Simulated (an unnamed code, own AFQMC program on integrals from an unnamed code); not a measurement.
**PtO₂ (singlet): quantum Monte Carlo beside coupled cluster at distance Pt1–O2 = 2.276 Å, def2-SVP**

How near does AFQMC come to the top of the ladder for PtO₂ (singlet)?

Method: def2-SVP, frozen cores; program: unnamed code, Gaussian basis, and an in-house AFQMC program on its integrals; all values are calculated.

The runs, in order: CCSD(T) on RHF; PBE (unrestricted); CCSDT(Q) on RHF; r2SCAN (unrestricted); PBE0 (unrestricted); B3LYP (unrestricted); wB97M-V (unrestricted); B2PLYP (unrestricted); Phaseless AFQMC, CISD trial on RHF; Phaseless AFQMC, single-determinant trial on RHF; UHF; CCSD(T) on UHF; CCSDT(Q) on UHF; Phaseless AFQMC, CISD trial on UHF; Phaseless AFQMC, single-determinant trial on UHF.

5 further runs of the same task are left out: 5 that didn't finish.

### 1 What is computed

The geometry derives from a PBE0/def2-TZVP stationary point (not a proven minimum). One bond is set to the value named and the two fragments are kept rigid. No spin-orbit coupling is included. Elements past krypton take def2 core potentials.

3 atoms, charge 0, spin multiplicity 1.

Atoms are counted from 1 here; the program's logs count them from 0.

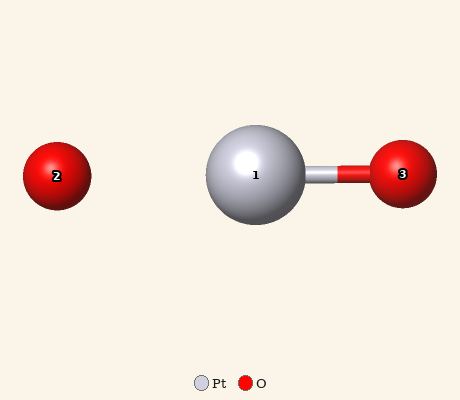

The geometry (platinum light grey, oxygen red); atoms are numbered from 1 in the order of the file.

### 2 CCSD(T) on RHF

Contents of in.yaml:

```yaml
crystal:
  periodic: [false, false, false]
  atoms:
    - {symbol: Pt, position_ang: [0.000000, 0.000000, -0.197267]}
    - {symbol: O, position_ang: [0.000000, 0.000000, 2.078733]}
    - {symbol: O, position_ang: [0.000000, 0.000000, -1.881467]}
basis:
  gaussian: {orbitals: def2-SVP}
magnetization: {spin_polarized: false}
correlation: {method: ccsd_t, electrons: outside_noble_gas, hamiltonian_folder: ham}
```

Launch:

```
$ dft run in.yaml --threads 1 --pin off --events-out ev --progress --plain --max-ram 24576MiB --backend cuda --devices 0, --max-vram 18GiB
```

Output, shortened:

```text
Functional definition: HF
  name "HF"
  cite "Fock, Z. Phys. 61, 126 (1930) doi:10.1007/BF01340294"
  parent pbe
[...]
580 factors; integrals over basis functions are off by at most 1.2e-3 eV
[...]
mean field -7283.72503007 eV, -267.6719577690 hartree, gradient 3.4e-6 eV, S^2 0.000000; 19 other end points of the search recorded, 0 dependent functions left out; unrestricted orbitals would lower it
[...]
determinant -7283.72503007 eV, -267.6719577690 hartree, with singles and doubles -7302.19265240 eV, -268.3506303718 hartree
determinant -7282.81469186 eV, -267.6385034568 hartree, with singles and doubles -7299.39380425 eV, -268.2477745995 hartree
determinant -7282.73368912 eV, -267.6355266611 hartree, with singles and doubles -7300.39473664 eV, -268.2845581861 hartree
determinant -7281.84641356 eV, -267.6029198854 hartree, with singles and doubles -7298.92706614 eV, -268.2306222902 hartree
determinant -7281.28616724 eV, -267.5823312132 hartree, with singles and doubles -7300.62624096 eV, -268.2930658132 hartree
determinant -7281.13388734 eV, -267.5767350298 hartree, with singles and doubles -7296.80620328 eV, -268.1526820177 hartree
determinant -7280.40511076 eV, -267.5499529845 hartree, with singles and doubles -7297.79855467 eV, -268.1891502587 hartree
determinant -7277.89632791 eV, -267.4577569155 hartree, with singles and doubles -7294.06886408 eV, -268.0520866576 hartree
determinant -7281.28616724 eV, -267.5823312132 hartree, with singles and doubles -7300.62624212 eV, -268.2930658558 hartree
determinant -7283.72503007 eV, -267.6719577690 hartree, with singles and doubles -7303.02032298 eV, -268.3810467046 hartree
determinant -7281.28616724 eV, -267.5823312132 hartree, with singles and doubles -7302.35212863 eV, -268.3564910149 hartree
[...]
unrestricted determinant -7288.65565108 eV, -267.8531547488 hartree, S^2 2.0107
6 core orbitals not correlated: weight in the atoms' cores, before any rotation towards them, 0.997 or more for the frozen orbitals, at most 0.002 for the correlated occupied ones
reference -7281.28616724 eV, -267.5823312132 hartree; 11, 11 occupied and 43, 43 virtual orbitals, 580 factors
second order -27.13707610 eV of doubles, -0.00000000 eV of singles
cycle   1  -17.94051421 eV  change     4.1e0 eV  update   4.1e-1
[...]
cycle  32  -21.06596004 eV  change   -6.0e-6 eV  update   2.7e-6
perturbative correction -3.11616655 eV, -0.1145170087 hartree
WARN: the results are in doubt because among natural orbitals full CI differs from the method by +0.316 eV
Total energy: -7305.46829383 eV, -268.4710079742 hartree
In doubt: among natural orbitals full CI differs from the method by +0.316 eV
```

It took 11 s on 1 × NVIDIA H100 80GB HBM3 with 1 thread of AMD EPYC 7R13 (Zen 3), shared host; peak host memory 1.7 GiB.

From the report: correlation -24.1821 eV; T1 0.061; largest double amplitude 0.23. The program marks this result as in doubt; its last lines say why.

This run also writes the integrals to the folder ham.

### 3 PBE (unrestricted)

in.yaml: that of step 2 with these lines changed.

```diff
@@ -8,3 +8,4 @@
   gaussian: {orbitals: def2-SVP}
-magnetization: {spin_polarized: false}
-correlation: {method: ccsd_t, electrons: outside_noble_gas, hamiltonian_folder: ham}
+magnetization: {spin_polarized: true, initial_magnetization: 0}
+hamiltonian: {xc: {name: PBE}}
+output: {orbitals: {seedname: orbitals}}
```

Launch:

```
$ dft run in.yaml --threads 1 --pin off --events-out ev --progress --plain --max-ram 8192MiB --backend cpu
```

Output, shortened:

```text
Functional definition: PBE
  name "PBE"
  cite "Perdew, Burke & Ernzerhof, Phys. Rev. Lett. 77, 3865 (1996) doi:10.1103/PhysRevLett.77.3865"
  parent pbe
[...]
619 factors; their error is unknown
[...]
mean field -7330.87031881 eV, -269.4045151740 hartree, gradient 1.0e-5 eV, S^2 1.066015; 19 other end points of the search recorded, 0 dependent functions left out
reference -7330.87035789 eV, -269.4045166100 hartree; 17, 17 occupied and 43, 43 virtual orbitals, 619 factors
Total energy: -7330.87035789 eV, -269.4045166100 hartree
```

Run time: 19 s. Hardware: 1 thread of AMD EPYC 7R13 (Zen 3), shared host; peak memory 1.7 GiB.

From the report: ⟨S²⟩ of the determinant 1.066 (pure singlet: 0.00). The determinant is far from a pure spin state, so its energy mixes those of several spin states (harmless only where they are near-degenerate, as at dissociation).

### 4 CCSDT(Q) on RHF

in.yaml: that of step 3 with these lines changed.

```diff
@@ -8,4 +8,3 @@
   gaussian: {orbitals: def2-SVP}
-magnetization: {spin_polarized: true, initial_magnetization: 0}
-hamiltonian: {xc: {name: PBE}}
-output: {orbitals: {seedname: orbitals}}
+magnetization: {spin_polarized: false}
+correlation: {method: ccsdt_q, electrons: outside_noble_gas}
```

Launch:

```
$ dft run in.yaml --threads 1 --pin off --events-out ev --progress --plain --max-ram 24576MiB --backend cuda --devices 0, --max-vram 18GiB
```

Output, shortened:

```text
Functional definition: HF
  name "HF"
  cite "Fock, Z. Phys. 61, 126 (1930) doi:10.1007/BF01340294"
  parent pbe
[...]
1058 factors; integrals over basis functions are off by at most 1.2e-7 eV
[...]
mean field -7283.72531566 eV, -267.6719682641 hartree, gradient 3.4e-6 eV, S^2 0.000000; 19 other end points of the search recorded, 0 dependent functions left out; unrestricted orbitals would lower it
[...]
determinant -7283.72531566 eV, -267.6719682641 hartree, with singles and doubles -7302.19299297 eV, -268.3506428873 hartree
determinant -7282.81497742 eV, -267.6385139509 hartree, with singles and doubles -7299.39414429 eV, -268.2477870954 hartree
determinant -7282.73402591 eV, -267.6355390376 hartree, with singles and doubles -7300.39511242 eV, -268.2845719958 hartree
determinant -7281.84676208 eV, -267.6029326936 hartree, with singles and doubles -7298.92748178 eV, -268.2306375646 hartree
[...]
determinant -7283.72531566 eV, -267.6719682641 hartree, with singles and doubles -7303.02064283 eV, -268.3810584589 hartree
determinant -7281.28648937 eV, -267.5823430509 hartree, with singles and doubles -7302.35245725 eV, -268.3565030916 hartree
[...]
unrestricted determinant -7288.65592684 eV, -267.8531648831 hartree, S^2 2.0107
6 core orbitals not correlated: weight in the atoms' cores, before any rotation towards them, 0.997 or more for the frozen orbitals, at most 0.002 for the correlated occupied ones
reference -7281.28648937 eV, -267.5823430509 hartree; 11, 11 occupied and 43, 43 virtual orbitals, 1058 factors
second order -27.13709641 eV of doubles, -0.00000000 eV of singles
cycle   1  -17.94054654 eV  change     4.1e0 eV  update   4.6e-1
[...]
cycle  67  -23.46185942 eV  change   -1.1e-6 eV  update   7.5e-7
perturbative correction -0.66591744 eV, -0.0244720146 hartree
WARN: these amplitudes may be one of several solutions (largest doubles amplitude 0.39, level shift 9.71 eV)
Total energy: -7305.41426623 eV, -268.4690224962 hartree
```

Wall time 14 s (1 × NVIDIA H100 80GB HBM3 with 1 thread of AMD EPYC 7R13 (Zen 3), shared host); peak host memory 1.7 GiB.

From the report: correlation -24.1278 eV; T1 0.069; largest double amplitude 0.39. The report flags that the cluster equations may have other roots.

### 5 r2SCAN (unrestricted)

in.yaml: that of step 4 with these lines changed.

```diff
@@ -8,3 +8,3 @@
   gaussian: {orbitals: def2-SVP}
-magnetization: {spin_polarized: false}
-correlation: {method: ccsdt_q, electrons: outside_noble_gas}
+magnetization: {spin_polarized: true, initial_magnetization: 0}
+hamiltonian: {xc: {name: r2SCAN}}
```

Launch:

```
$ dft run in.yaml --threads 1 --pin off --events-out ev --progress --plain --max-ram 8192MiB --backend cpu
```

Output, shortened:

```text
Functional definition: r2SCAN
  name "r2SCAN"
  cite "Furness, Kaplan, Ning, Perdew & Sun, J. Phys. Chem. Lett. 11, 8208 (2020) doi:10.1021/acs.jpclett.0c02405"
  cite "Furness, Kaplan, Ning, Perdew & Sun, J. Phys. Chem. Lett. 11, 9248 (2020) doi:10.1021/acs.jpclett.0c03077"
  parent r2scan
[...]
619 factors; their error is unknown
[...]
mean field -7332.77029691 eV, -269.4743380814 hartree, gradient 1.5e-5 eV, S^2 1.369167; 19 other end points of the search recorded, 0 dependent functions left out
reference -7332.77031566 eV, -269.4743387703 hartree; 17, 17 occupied and 43, 43 virtual orbitals, 619 factors
Total energy: -7332.77031566 eV, -269.4743387703 hartree
```

It took 41 s on 1 thread of AMD EPYC 7R13 (Zen 3), shared host; peak memory 1.7 GiB.

From the report: ⟨S²⟩ of the determinant 1.369 (pure singlet: 0.00). The determinant is far from a pure spin state, so its energy mixes those of several spin states (harmless only where they are near-degenerate, as at dissociation).

### 6 PBE0 (unrestricted)

in.yaml: that of step 5 with these lines changed.

```diff
@@ -9,2 +9,3 @@
 magnetization: {spin_polarized: true, initial_magnetization: 0}
-hamiltonian: {xc: {name: r2SCAN}}
+hamiltonian: {xc: {name: PBE0}}
+output: {orbitals: {seedname: orbitals}}
```

The command is unchanged.

Output, shortened:

```text
Functional definition: PBE0
  name "PBE0"
  cite "Adamo & Barone, J. Chem. Phys. 110, 6158 (1999) doi:10.1063/1.478522"
  cite "Perdew, Burke & Ernzerhof, Phys. Rev. Lett. 77, 3865 (1996) doi:10.1103/PhysRevLett.77.3865"
  parent pbe
[...]
580 factors; integrals over basis functions are off by at most 1.2e-3 eV
[...]
mean field -7328.16843339 eV, -269.3052227162 hartree, gradient 1.6e-5 eV, S^2 1.548212; 12 other end points of the search recorded, 0 dependent functions left out
reference -7328.16846326 eV, -269.3052238138 hartree; 17, 17 occupied and 43, 43 virtual orbitals, 580 factors
Total energy: -7328.16846326 eV, -269.3052238138 hartree
```

Run time: 16 s. Hardware: 1 thread of AMD EPYC 7R13 (Zen 3), shared host; peak memory 1.7 GiB.

From the report: ⟨S²⟩ of the determinant 1.548 (pure singlet: 0.00). The determinant is far from a pure spin state, so its energy mixes those of several spin states (harmless only where they are near-degenerate, as at dissociation).

### 7 B3LYP (unrestricted)

in.yaml: that of step 6 with these lines changed.

```diff
@@ -9,3 +9,2 @@
 magnetization: {spin_polarized: true, initial_magnetization: 0}
-hamiltonian: {xc: {name: PBE0}}
-output: {orbitals: {seedname: orbitals}}
+hamiltonian: {xc: {name: B3LYP}}
```

Launched as before.

Output, shortened:

```text
Functional definition: B3LYP
  name "B3LYP"
  cite "Stephens, Devlin, Chabalowski & Frisch, J. Phys. Chem. 98, 11623 (1994) doi:10.1021/j100096a001"
  cite "Becke, Phys. Rev. A 38, 3098 (1988) doi:10.1103/PhysRevA.38.3098"
  cite "Lee, Yang & Parr, Phys. Rev. B 37, 785 (1988) doi:10.1103/PhysRevB.37.785"
  cite "Vosko, Wilk & Nusair, Can. J. Phys. 58, 1200 (1980) doi:10.1139/p80-159"
[...]
580 factors; integrals over basis functions are off by at most 1.2e-3 eV
[...]
mean field -7334.07211655 eV, -269.5221790705 hartree, gradient 1.2e-5 eV, S^2 1.451912; 16 other end points of the search recorded, 0 dependent functions left out
reference -7334.07231880 eV, -269.5221865032 hartree; 17, 17 occupied and 43, 43 virtual orbitals, 580 factors
Total energy: -7334.07231880 eV, -269.5221865032 hartree
```

It took 21 s on 1 thread of AMD EPYC 7R13 (Zen 3), shared host; peak memory 1.7 GiB.

From the report: ⟨S²⟩ of the determinant 1.452 (pure singlet: 0.00). The determinant is far from a pure spin state, so its energy mixes those of several spin states (harmless only where they are near-degenerate, as at dissociation).

### 8 wB97M-V (unrestricted)

in.yaml: that of step 7 with these lines changed.

```diff
@@ -9,2 +9,3 @@
 magnetization: {spin_polarized: true, initial_magnetization: 0}
-hamiltonian: {xc: {name: B3LYP}}
+hamiltonian: {xc: {name: wB97M-V}}
+output: {orbitals: {seedname: orbitals}}
```

Same command.

Output, shortened:

```text
Functional definition: wB97M-V
  name "wB97M-V"
  cite "Mardirossian & Head-Gordon, J. Chem. Phys. 144, 214110 (2016) doi:10.1063/1.4952647"
  cite "Becke, J. Chem. Phys. 107, 8554 (1997) doi:10.1063/1.475007"
  cite "Vydrov & Van Voorhis, J. Chem. Phys. 133, 244103 (2010) doi:10.1063/1.3521275"
  # Of w^i u^j: cxij and so on, Table III.
[...]
  gx(w, u) = 1 - cx + cx01*u + cx10*w
  gss(w, u) = css00 + css04*u^4 + css10*w + css20*w^2 + css43*w^4*u^3
  gos(w, u) = cos00 + cos10*w + (cos20 + cos21*u)*w^2 + (cos60 + cos61*u)*w^6
[...]
      + integral(e_c_pw_mod_opposite_spin*gos(b97_w_opposite, b97_u_opposite)) + vv10(b, c)
580 factors; integrals over basis functions are off by at most 1.2e-3 eV
123 factors; integrals over basis functions are off by at most 4.1e-5 eV
[...]
mean field -7328.57571729 eV, -269.3201901235 hartree, gradient 5.0e-6 eV, S^2 1.635001; 9 other end points of the search recorded, 0 dependent functions left out
reference -7328.57576322 eV, -269.3201918113 hartree; 17, 17 occupied and 43, 43 virtual orbitals, 580 factors
Total energy: -7328.57576322 eV, -269.3201918113 hartree
```

It took 47 s on 1 thread of AMD EPYC 7R13 (Zen 3), shared host; peak memory 1.7 GiB.

From the report: ⟨S²⟩ of the determinant 1.635 (pure singlet: 0.00). The determinant is far from a pure spin state, so its energy mixes those of several spin states (harmless only where they are near-degenerate, as at dissociation).

### 9 B2PLYP (unrestricted)

in.yaml: that of step 8 with these lines changed.

```diff
@@ -9,3 +9,3 @@
 magnetization: {spin_polarized: true, initial_magnetization: 0}
-hamiltonian: {xc: {name: wB97M-V}}
-output: {orbitals: {seedname: orbitals}}
+hamiltonian: {xc: {name: B2PLYP}}
+correlation: {electrons: outside_noble_gas}
```

Launched as before.

Output, shortened:

```text
Functional definition: B2PLYP
  name "B2PLYP"
  cite "Grimme, J. Chem. Phys. 124, 034108 (2006) doi:10.1063/1.2148954"
  cite "Becke, Phys. Rev. A 38, 3098 (1988) doi:10.1103/PhysRevA.38.3098"
  cite "Lee, Yang & Parr, Phys. Rev. B 37, 785 (1988) doi:10.1103/PhysRevB.37.785"
[...]
580 factors; integrals over basis functions are off by at most 1.2e-3 eV
[...]
mean field -7317.15618352 eV, -268.9005299979 hartree, gradient 1.5e-6 eV, S^2 1.827342; 17 other end points of the search recorded, 0 dependent functions left out
6 core orbitals not correlated: weight in the atoms' cores, before any rotation towards them, 0.997 or more for the frozen orbitals, at most 0.002 for the correlated occupied ones
reference -7317.15631155 eV, -268.9005347029 hartree; 11, 11 occupied and 43, 43 virtual orbitals, 580 factors
second order -20.30593431 eV of doubles, -0.00000000 eV of singles
Total energy: -7322.63891382 eV, -269.1020166198 hartree
```

It took 26 s on 1 thread of AMD EPYC 7R13 (Zen 3), shared host; peak memory 1.7 GiB.

From the report: ⟨S²⟩ of the determinant 1.827 (pure singlet: 0.00). The determinant is far from a pure spin state, so its energy mixes those of several spin states (harmless only where they are near-degenerate, as at dissociation).

### 10 Phaseless AFQMC, CISD trial on RHF

It reads the integrals that the CCSD(T) run on this determinant wrote.

Launch:

```
$ afqmc ham --method phaseless --trial cisd --walkers 4000 --populations 20 --least-time 60 --time-step 0.005 --steps-per-block 50 --equilibration-blocks 40 --max-blocks 4000 --target-error 0.00056 --factor-cut 1e-05 --seed 3206 --release-times 0.24,0.48,0.8,1.2 --release-step 0.04 --release-every 4 --taylor-order 6
```

Output:

```text
orbitals 54  electrons 11 11  factors 443 of 580
reference energy -267.58233121 Eh
CCSD correlation -0.77415986 Eh in 18 cycles, weight of the determinant in the CISD state 0.6458
energy of the start -268.356470 Eh
 block  time / (1/Eh)  mean weight  energy / Eh
     1     0.250  1.0003  -268.332677
     2     0.500  1.0000  -268.356949
     3     0.750  0.9998  -268.373852
     4     1.000  1.0001  -268.396620
     5     1.250  1.0000  -268.402379
     6     1.500  1.0001  -268.407802
     7     1.750  1.0004  -268.419560
     8     2.000  1.0002  -268.435559
     9     2.250  1.0003  -268.435920
    10     2.500  0.9996  -268.437254
    11     2.750  1.0002  -268.439256
    21     5.250  1.0002  -268.443743
    31     7.750  0.9997  -268.435702
    41    10.250  0.9998  -268.433125
    51    12.750  1.0002  -268.437245
    61    15.250  0.9999  -268.434867
    71    17.750  1.0000  -268.434590
    81    20.250  0.9997  -268.445808
    91    22.750  0.9993  -268.427145
   101    25.250  1.0000  -268.441477
   111    27.750  1.0006  -268.427663
   121    30.250  1.0001  -268.429721
   131    32.750  1.0007  -268.437239
   141    35.250  0.9998  -268.430143
   151    37.750  1.0002  -268.434084
   161    40.250  1.0004  -268.431653
   171    42.750  1.0007  -268.446621
   181    45.250  1.0002  -268.443334
   191    47.750  1.0003  -268.425052
   201    50.250  1.0008  -268.436495
   211    52.750  1.0000  -268.425997
   221    55.250  1.0006  -268.435806
   231    57.750  0.9994  -268.427833
   241    60.250  0.9997  -268.424834
   251    62.750  1.0005  -268.436198
   261    65.250  0.9993  -268.425452
   271    67.750  1.0004  -268.433950
   281    70.250  1.0003  -268.431672
   291    72.750  1.0001  -268.439543
   301    75.250  0.9989  -268.434561
   311    77.750  0.9997  -268.418693
   321    80.250  0.9999  -268.432573
   331    82.750  0.9997  -268.430877
   341    85.250  1.0000  -268.434456
   351    87.750  0.9999  -268.430133
   361    90.250  1.0006  -268.426319
   371    92.750  0.9997  -268.427972
   381    95.250  0.9993  -268.424522
   391    97.750  0.9995  -268.426283
error from the spread of 20 populations
released: time / (1/Eh)  energy / Eh  error  mean overlap
  0.24  -268.437092  0.000725  0.9998
  0.48  -268.441381  0.000756  0.9988
  0.80  -268.444744  0.000790  1.0011
  1.20  -268.449742  0.001325  1.0065
energy -268.431518 +/- 0.000510 Eh
```

Energy -7304.3937 ± 0.0139 eV. Caveats: constraint bias not in the error; large difference.

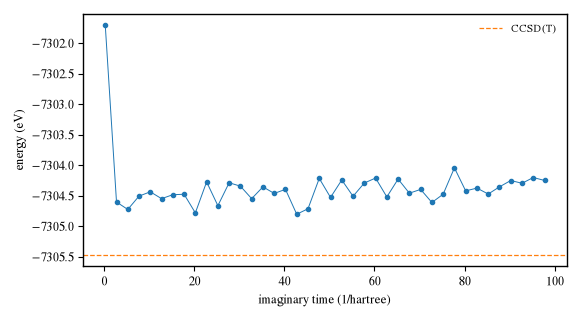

Block energies along the walk.

### 11 Phaseless AFQMC, single-determinant trial on RHF

It reads the integrals that the CCSD(T) run on this determinant wrote.

Launch:

```
$ afqmc ham --method phaseless --trial hf --walkers 4000 --populations 20 --least-time 40 --time-step 0.005 --steps-per-block 20 --equilibration-blocks 160 --max-blocks 4000 --target-error 0.0027999999999999995 --factor-cut 1e-05 --seed 1215 --taylor-order 6
```

Output:

```text
orbitals 54  electrons 11 11  factors 443 of 580
reference energy -267.58233121 Eh
CCSD correlation -0.77415986 Eh in 18 cycles, weight of the determinant in the CISD state 0.6458
energy of the start -267.582331 Eh
 block  time / (1/Eh)  mean weight  energy / Eh
     1     0.100  1.0039  -267.796881
     2     0.200  1.0060  -267.941568
     3     0.300  1.0065  -268.045296
     4     0.400  1.0053  -268.119443
     5     0.500  1.0054  -268.172831
     6     0.600  1.0039  -268.206178
     7     0.700  1.0031  -268.237105
     8     0.800  1.0025  -268.260719
     9     0.900  1.0025  -268.274144
    10     1.000  1.0020  -268.285825
    19     1.900  0.9994  -268.368900
    28     2.800  1.0003  -268.393468
    37     3.700  1.0003  -268.415029
    46     4.600  1.0004  -268.428790
    55     5.500  1.0001  -268.434175
    64     6.400  0.9996  -268.440146
    73     7.300  0.9998  -268.425314
    82     8.200  1.0000  -268.401790
    91     9.100  0.9995  -268.373079
   100    10.000  1.0000  -268.413417
   109    10.900  0.9997  -268.418323
   118    11.800  0.9996  -268.389600
   127    12.700  1.0004  -268.427403
   136    13.600  0.9999  -268.417125
   145    14.500  1.0007  -268.428793
   154    15.400  0.9999  -268.375446
   163    16.300  0.9995  -268.372698
   172    17.200  0.9999  -268.397577
   181    18.100  1.0001  -268.388676
   190    19.000  1.0003  -268.385621
   199    19.900  1.0004  -268.410415
   208    20.800  1.0005  -268.402260
   217    21.700  1.0000  -268.385248
   226    22.600  1.0006  -268.407867
   235    23.500  0.9995  -268.392494
   244    24.400  1.0010  -268.404437
   253    25.300  1.0008  -268.425704
   262    26.200  1.0005  -268.376943
   271    27.100  0.9995  -268.393917
   280    28.000  0.9994  -268.376412
   289    28.900  0.9997  -268.387972
   298    29.800  0.9998  -268.401527
   307    30.700  0.9990  -268.369221
   316    31.600  0.9996  -268.416062
   325    32.500  0.9994  -268.366883
   334    33.400  1.0005  -268.397903
   343    34.300  1.0001  -268.406423
   352    35.200  1.0000  -268.398901
error from the spread of 20 populations
energy -268.394283 +/- 0.002698 Eh
```

Energy -7303.3805 ± 0.0734 eV. Caveats: constraint bias not in the error; large difference.

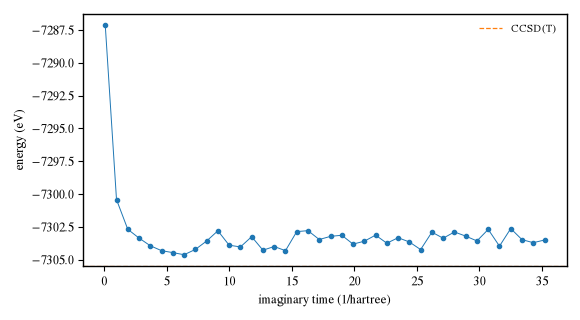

Block energies along the walk.

(Continued in part 2 of 2.)
